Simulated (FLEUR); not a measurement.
## Mn3ZnC: parallel and opposed starts

Aim: find out whether Mn3ZnC carries moments, and which collinear order costs least.

Main program and level: FLEUR MaX-R8.1; PBE; all-electron FLAPW, Dirac cores, scalar-relativistic bands.

### 1. The structure

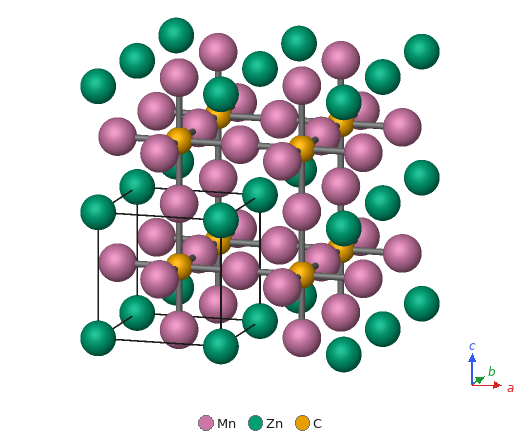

Start, viewed slightly off an axis; manganese pink, zinc teal, carbon orange. 2×2×2 cells are drawn. Some periodic images of atoms are drawn too.

Structure file:

```cif
data_structure
_symmetry_space_group_name_H-M 'Pm-3m'
_symmetry_Int_Tables_number 221
_cell_length_a 3.8755
_cell_length_b 3.8755
_cell_length_c 3.8755
_cell_angle_alpha 90.000
_cell_angle_beta 90.000
_cell_angle_gamma 90.000
_cell_volume 58.21
loop_
_atom_site_label
_atom_site_type_symbol
_atom_site_symmetry_multiplicity
_atom_site_Wyckoff_symbol
_atom_site_fract_x
_atom_site_fract_y
_atom_site_fract_z
_atom_site_occupancy
Mn1 Mn 3 c 0.00000 0.50000 0.50000 1
Zn1 Zn 1 a 0.00000 0.00000 0.00000 1
C1 C 1 b 0.50000 0.50000 0.50000 1
```

The cell comes from a database of computed structures and need not be the stable phase.

### 2. Order 1, typed as ferro +++

The parallel start comes first: it shows whether parallel moments hold.

inpgen writes inp.xml from crystal.txt; cutoffs, mixing, functional, smearing and local orbitals are then set in the file. The k list default-1 (kpts.xml, not shown) is a Γ-centred 8×8×8 mesh; where the ranks do not divide the number of points, some are split in two of half the weight.

The input, inp.xml:

```
<?xml version="1.0" encoding="UTF-8" standalone="no"?>
<fleurInput fleurInputVersion="0.39">
   <comment>
      Mn3ZnC
   </comment>
   <calculationSetup>
      <cutoffs Kmax="4.4" Gmax="13.2" GmaxXC="13.2" numbands="0"/>
      <scfLoop itmax="90" minDistance="0.00002" maxIterBroyd="15" imix="Anderson" alpha="0.05" precondParam="0.0" spinf="2.0" sdNocoIR="T"/>
      <coreElectrons ctail="T" frcor="F" kcrel="0" coretail_lmax="0"/>
      <xcFunctional name="pbe" relativisticCorrections="F"/>
      <magnetism jspins="2"/>
      <soc l_soc="F" theta="0.0" phi="0.0" spav="F"/>
      <expertModes spex="0" secvar="F"/>
      <geometryOptimization l_f="F" forcealpha="1.0" forcemix="BFGS" epsdisp="0.00001" epsforce="0.00001"/>
      <ldaU l_linMix="F" mixParam="0.05" spinf="1.0"/>
   </calculationSetup>
   <cell>
      <bzIntegration valenceElectrons="61.0" mode="hist" fermiSmearingEnergy="0.00183747">
         <kPointListSelection listName="default-1"/>
         <xi:include xmlns:xi="http://www.w3.org/2001/XInclude" href="kpts.xml"> </xi:include>
      </bzIntegration>
      <xi:include xmlns:xi="http://www.w3.org/2001/XInclude" href="sym.xml"> </xi:include>
      <bulkLattice scale="1.0">
         <bravaisMatrix>
            <row-1>    7.3237035157539099     0.0000000000000000     0.0000000000000000</row-1>
            <row-2>    0.0000000000000000     7.3237035157539099     0.0000000000000000</row-2>
            <row-3>    0.0000000000000000     0.0000000000000000     7.3237035157539099</row-3>
         </bravaisMatrix>
      </bulkLattice>
   </cell>
   <atomSpecies>
      <species name="Manganese 3.501" element="Mn" atomicNumber="25">
         <mtSphere radius="2.28" gridPoints="753" logIncrement="0.016"/>
         <atomicCutoffs lmax="8" lnonsphr="6"/>
         <electronConfig flipSpins="F">
            <coreConfig>(1s1/2) (2s1/2) (2p1/2) (2p3/2)</coreConfig>
            <valenceConfig>(3s1/2) (3p1/2) (3p3/2) (4s1/2) (3d3/2) (3d5/2)</valenceConfig>
            <stateOccupation state="(3d3/2)" spinUp="1.2505" spinDown="0.7495"/>
            <stateOccupation state="(3d5/2)" spinUp="3.0" spinDown="0.0"/>
         </electronConfig>
         <energyParameters s="4" p="4" d="3" f="4"/>
         <lo type="SCLO" l="0" n="3" eDeriv="0"/>
         <lo type="SCLO" l="1" n="3" eDeriv="0"/>
      </species>
      <species name="Zinc (Zn)" element="Zn" atomicNumber="30">
         <mtSphere radius="2.77" gridPoints="915" logIncrement="0.014"/>
         <atomicCutoffs lmax="10" lnonsphr="8"/>
         <electronConfig flipSpins="F">
            <coreConfig>(1s1/2) (2s1/2) (2p1/2) (2p3/2) (3s1/2) (3p1/2) (3p3/2)</coreConfig>
            <valenceConfig>(4s1/2) (3d3/2) (3d5/2)</valenceConfig>
         </electronConfig>
         <energyParameters s="4" p="4" d="3" f="4"/>
      </species>
      <species name="Carbon (C)" element="C" atomicNumber="6">
         <mtSphere radius="1.29" gridPoints="427" logIncrement="0.024"/>
         <atomicCutoffs lmax="6" lnonsphr="4"/>
         <electronConfig flipSpins="F">
            <coreConfig>(1s1/2)</coreConfig>
            <valenceConfig>(2s1/2) (2p1/2) (2p3/2)</valenceConfig>
            <stateOccupation state="(2p1/2)" spinUp="0.333333" spinDown="0.333333"/>
            <stateOccupation state="(2p3/2)" spinUp="0.666667" spinDown="0.666667"/>
         </electronConfig>
         <energyParameters s="2" p="2" d="3" f="4"/>
      </species>
   </atomSpecies>
   <atomGroups>
      <atomGroup species="Manganese 3.501">
         <relPos label="                   1">.0000000000 1.000/2.000 1.000/2.000</relPos>
         <relPos label="                   2">1.000/2.000 1.000/2.000 .0000000000</relPos>
         <relPos label="                   3">1.000/2.000 .0000000000 1.000/2.000</relPos>
         <force calculate="T" relaxXYZ="TTT"/>
      </atomGroup>
      <atomGroup species="Zinc (Zn)">
         <relPos label="                   4">.0000000000 .0000000000 .0000000000</relPos>
         <force calculate="T" relaxXYZ="TTT"/>
      </atomGroup>
      <atomGroup species="Carbon (C)">
         <relPos label="                   5">1.000/2.000 1.000/2.000 1.000/2.000</relPos>
         <force calculate="T" relaxXYZ="TTT"/>
      </atomGroup>
   </atomGroups>
   <output dos="F" band="F" slice="F">
      <bandDOS minEnergy="-.5*Htr" maxEnergy="0.5*Htr" sigma="0.015" storeEVData="T"/>
      <plotting iplot="0" polar="F">
         <plot TwoD="T" vec1="  1.0  0.0  0.0" vec2="  0.0  1.0  0.0" vec3="  0.0  0.0  1.0" zero="  0.0  0.0  0.0" file="plot"/>
      </plotting>
      <moessbauerParams electricFieldGradient="F" isomerShift="F" coreHyperfine="F" valenceHyperfine="F"/>
   </output>
</fleurInput>
```

The input, crystal.txt:

```
Mn3ZnC
&input film=F cartesian=F /
3.87553700000  0.00000000000  0.00000000000
0.00000000000  3.87553700000  0.00000000000
0.00000000000  0.00000000000  3.87553700000
1.8897261246
1.0 1.0 1.0

5
25 0.00000000000  0.50000000000  0.50000000000 : 3.501
25 0.50000000000  0.50000000000  0.00000000000 : 3.501
25 0.50000000000  0.00000000000  0.50000000000 : 3.501
30 0.00000000000  0.00000000000  0.00000000000
6 0.50000000000  0.50000000000  0.50000000000

&kpt div1=8 div2=8 div3=8 gamma=T /
```

Command:

```
$ OMP_NUM_THREADS=1 inpgen -f crystal.txt > inpgen.log  # inp.xml is then edited as shown
$ OMP_NUM_THREADS=1 mpirun -n 4 fleur_MPI > fleur.log
```

The log of the run:

```text
Welcome to FLEUR        (www.flapw.de)
      MaX-Release 8.1          (www.max-centre.eu)

 ========== k-point set info ==========
 Selected k-point list: default-1
 k-point list type: mesh
 0 x 0 x 0
 Number of k points: 36

 ------------Calculation Setup---------------------------
 Number of MPI-tasks      :            4
 Number of PE/node        :            4
 Number of OMP-threads    :            1
 k-points in parallel     :            4
 pe's per k-point         :            1
 No of k-point loops      :            9
 Eigenvalue solver        :       lapack
 Number of basis functions:          617
 Approximate size of matrices (H+S) per k-point:         0.006 GB
 --------------------------------------------------------
 Iteration:     1   Distance:      26.58423318 me/bohr^3
 Iteration:     2   Distance:      20.72710418 me/bohr^3
 Iteration:     3   Distance:      10.80578368 me/bohr^3
 Iteration:     4   Distance:      11.31726906 me/bohr^3
 Iteration:     5   Distance:      11.08919965 me/bohr^3
 Iteration:     6   Distance:       7.23911414 me/bohr^3
 Iteration:     7   Distance:       5.05567286 me/bohr^3
 Iteration:     8   Distance:       5.39679021 me/bohr^3
 Iteration:     9   Distance:       3.72377885 me/bohr^3
 Iteration:    10   Distance:       3.78595674 me/bohr^3
 Iteration:    11   Distance:       1.38026549 me/bohr^3
 Iteration:    12   Distance:       1.27836974 me/bohr^3
 Iteration:    13   Distance:       0.32443483 me/bohr^3
 Iteration:    14   Distance:       0.32376254 me/bohr^3
 Iteration:    15   Distance:       0.03778160 me/bohr^3
 Iteration:    16   Distance:       0.03640387 me/bohr^3
 Iteration:    17   Distance:       0.02625717 me/bohr^3
 Iteration:    18   Distance:       0.01794001 me/bohr^3
 Iteration:    19   Distance:       0.00843805 me/bohr^3
 Iteration:    20   Distance:       0.00418530 me/bohr^3
 Iteration:    21   Distance:       0.00400177 me/bohr^3
 Iteration:    22   Distance:       0.00160196 me/bohr^3
 Iteration:    23   Distance:       0.00093252 me/bohr^3
 Iteration:    24   Distance:       0.00050778 me/bohr^3
 Iteration:    25   Distance:       0.00012895 me/bohr^3
 Iteration:    26   Distance:       0.00002630 me/bohr^3
 Iteration:    27   Distance:       0.00002616 me/bohr^3
 Iteration:    28   Distance:       0.00001625 me/bohr^3

 ********************************************************************
 Run finished successfully
 Stop message:
   all done
 ********************************************************************

--- out.xml (last complete iteration) ---
<iteration numberForCurrentRun="   28" overallNumber="   28">
         [... left out ...]
         <bandgap value="0.0060505203" units="eV"/>
         <sumValenceSingleParticleEnergies value="-30.7135886307" units="Htr"/>
         <FermiEnergy value="0.4001986985" units="Htr"/>
         <valenceDensity>
            <mtCharges spin="1">
               <mtCharge atomType="1" total="8.0922555" s="1.1509273" p="3.1811218" d="3.7360381" f="0.0184133"/>
               <mtCharge atomType="2" total="5.9034812" s="0.4223174" p="0.4205658" d="5.0127897" f="0.0326295"/>
               <mtCharge atomType="3" total="0.8514697" s="0.3146645" p="0.5268042" d="0.0090098" f="0.0008690"/>
            </mtCharges>
            <mtCharges spin="2">
               <mtCharge atomType="1" total="5.7014399" s="1.1436690" p="3.1802592" d="1.3523056" f="0.0191402"/>
               <mtCharge atomType="2" total="6.0262213" s="0.4812937" p="0.5585259" d="4.9614522" f="0.0182202"/>
               <mtCharge atomType="3" total="0.9754875" s="0.3299173" p="0.6385878" d="0.0065273" f="0.0004032"/>
            </mtCharges>
            <spinDependentCharge spin="1" total="33.9849390" interstitial="2.9532218" mtSpheres="31.0317172"/>
            <spinDependentCharge spin="2" total="27.0150610" interstitial="2.9090325" mtSpheres="24.1060285"/>
            <totalCharge value="61.0000000000"/>
         </valenceDensity>
         [... left out ...]
         <allElectronCharges>
            <spinDependentCharge spin="1" total="58.9849390" interstitial="2.9534874" mtSpheres="56.0314516"/>
            <spinDependentCharge spin="2" total="52.0150610" interstitial="2.9093028" mtSpheres="49.1057582"/>
            <totalCharge value="110.9999999819"/>
         </allElectronCharges>
         <magneticMomentsInMTSpheres units="muBohr">
            <globalMagMoment atomType="1" vec="0.00000   0.00000   2.39082"/>
            <localMagMoment atomType="1" vec="0.00000   0.00000   2.39082"/>
            <globalMagMoment atomType="2" vec="0.00000   0.00000  -0.12274"/>
            <localMagMoment atomType="2" vec="0.00000   0.00000  -0.12274"/>
            <globalMagMoment atomType="3" vec="0.00000   0.00000  -0.12402"/>
            <localMagMoment atomType="3" vec="0.00000   0.00000  -0.12402"/>
         </magneticMomentsInMTSpheres>
         <moessbauerParams unitsHFF="kG" unitsIS="e/bohr^3" unitsEFG="Htr/bohr^2">
         </moessbauerParams>
         <totalEnergy value="    -5310.1998344422" units="Htr">
            <sumOfEigenvalues value="    -3053.1161320051">
               <coreElectrons value="-3022.4025433744"/>
               <valenceElectrons value="-30.7135886307"/>
            </sumOfEigenvalues>
            <densityCoulombPotentialIntegral value="-8136.4807490100"/>
            <densityEffectivePotentialIntegral value="-8440.3160577468"/>
            <chargeDenXCDenIntegral value="-234.0822847868"/>
            <FockExchangeEnergyValence value="0.0000000000"/>
            <FockExchangeEnergyCore value="0.0000000000"/>
            <atomTypeDependentContributions atomType="1">
               <electronNucleiInteractionDifferentMTs value="4142.5890635845"/>
               <MadelungTerm value="-32.2647893797"/>
            </atomTypeDependentContributions>
            <atomTypeDependentContributions atomType="2">
               <electronNucleiInteractionDifferentMTs value="2167.4306950107"/>
               <MadelungTerm value="-6.8657216797"/>
            </atomTypeDependentContributions>
            <atomTypeDependentContributions atomType="3">
               <electronNucleiInteractionDifferentMTs value="41.0616499178"/>
               <MadelungTerm value="-4.8651813195"/>
            </atomTypeDependentContributions>
            <tkbTimesEntropy value="0.0007353842"/>
            <freeEnergy value="-5310.2005698263"/>
            <extrapolationTo0K value="-5310.2002021342"/>
         </totalEnergy>
         <densityConvergence units="me/bohr^3">
            <chargeDensity spin="1" distance="0.0000102118"/>
            <chargeDensity spin="2" distance="0.0000068746"/>
            <overallChargeDensity distance="0.0000062393"/>
            <spinDensity distance="0.0000162528"/>
         </densityConvergence>
      </iteration>
```

Elapsed: 77 s, on 4 MPI ranks of Arm Neoverse V2, shared host; peak memory 0.3 GiB; 5.1 min of CPU time.

Spin moment in the muffin-tin sphere by atom:

```csv
atom,spin moment in the muffin-tin sphere (μB)
Mn1,2.39
Mn2,2.39
Mn3,2.39
Zn4,-0.12
C5,-0.12
```

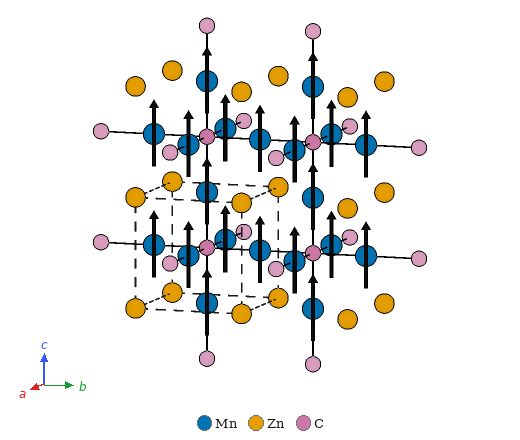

Spin moment in the muffin-tin sphere as arrows, the longest 2.39 μB. Up and down stand for the sign. Arrows give size and sign along the axis of quantisation, drawn up and down the page. 1×2×2 cells are drawn. Some periodic images of atoms are drawn too.

Numbers from this step:

```
free energy                                                       : -144497.9187 eV
program's band gap on this mesh (in a metal only a level spacing) : 0.006051 eV
magnetization                                                     : 6.970 μB
final state                                                       : ferromagnetic, with opposed induced moments
```

After 28 cycles the largest moment stands at 2.39 μB.

(Part 1 of 2 ends here.)

[Logs and program files are shortened in this print: banners, set-up blocks, solver, clock and traceback lines can be left out without a mark of their own.]

[Logs are printed without paths, hosts, clocks, repeated set-up lines and the standing remarks that a program may print on its own settings, such as how far it seeks lower states.]

[Hosts, paths, dates, database ids (printed as entryN), source tags and the programs' standing remarks are cut or masked in the printed files.]

[Where a cell is said to come from a database of computed structures, the database is the Materials Project.]
